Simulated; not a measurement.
Single-point calculation, with input and output: CHN

The run: single-point calculation of CHN. Method and program: RKS HSE06 (plane-wave form)-D4/def2-TZVPPD.

The geometry comes from this level: PBE0-D4/def2-TZVP.

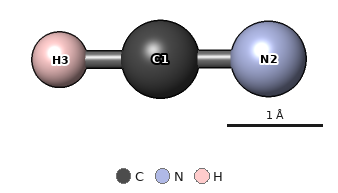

The input geometry (ball-and-stick view, seen on its broad side; atoms are numbered from 1 in the order of the input). Bond lengths as drawn: C–H 1.07 Å and C–N 1.15 Å.

**Key numbers**

- outcome: converged
- total energy: −2539.9548 eV
- mean-field energy: −2539.9411 eV
- dispersion energy: −0.0137 eV
- SCF solution under orbital rotations: stable
- hardware: 4 threads of Arm Neoverse V2, 23 GiB of memory available, shared host
- peak memory: 0.46 GiB

**Input**
```yaml
crystal:
  periodic: [false, false, false]
  atoms:
    - {symbol: C, position_ang: [0.030572, -0.070732, -2.682102]}
    - {symbol: N, position_ang: [-0.059467, 0.108391, -3.810019]}
    - {symbol: H, position_ang: [0.114566, -0.237831, -1.629882]}
basis:
  gaussian: {orbitals: "def2-TZVPPD.json"}
hamiltonian: {xc: hse06, dispersion: d4}
```

Launched with:
```bash
dft run in.yaml --threads 4 --pin off --events-out ev --progress --plain --max-ram 9574MiB
```

**Log**
```
Functional definition: HSE06
  name "HSE06"
  cite "Heyd, Scuseria & Ernzerhof, J. Chem. Phys. 118, 8207 (2003) doi:10.1063/1.1564060"
  cite "Krukau, Vydrov, Izmaylov & Scuseria, J. Chem. Phys. 125, 224106 (2006) doi:10.1063/1.2404663"
  cite "Heyd & Scuseria, J. Chem. Phys. 120, 7274 (2004) doi:10.1063/1.1668634"
  cite "Ernzerhof & Perdew, J. Chem. Phys. 109, 3313 (1998) doi:10.1063/1.476928"
  cite "Perdew, Burke & Ernzerhof, Phys. Rev. Lett. 77, 3865 (1996) doi:10.1103/PhysRevLett.77.3865"
  parent pbe
  parameter a = 0.25
  parameter omega = 0.11/bohr
  # The whole range is PBE's own exchange, as in plane waves. The composition of these papers is wPBEh.
  exchange = pbe_x - a*pbe_x_sr(omega) + a*exact_x_sr(omega)
  correlation = pbe_c
412 factors; their error is unknown
38 factors; integrals over basis functions are off by at most 1.1e-4 eV
mean field evaluation 1: about -2536.5144 eV, gradient 4.1e1 eV
mean field evaluation 2: about -2529.6885 eV, gradient 6.7e1 eV
mean field evaluation 4: about -2539.9277 eV, gradient 2.0e0 eV
mean field evaluation 8: about -2539.9411 eV, gradient 1.9e-2 eV
mean field -2539.94108172 eV, -93.3411131192 hartree, gradient 9.1e-6 eV, S^2 0.000000; 0 other end points of the search recorded, 0 dependent functions left out
reference -2539.94111005 eV, -93.3411141606 hartree; 7, 7 occupied and 84, 84 virtual orbitals, 412 factors
Total energy: -2539.95480745 eV, -93.3416175307 hartree
```

The run behind this (3 atoms in its input) needed 0.35 s of wall time on 4 threads of Arm Neoverse V2. The machine was shared, so the time is rough. The program was a development build.
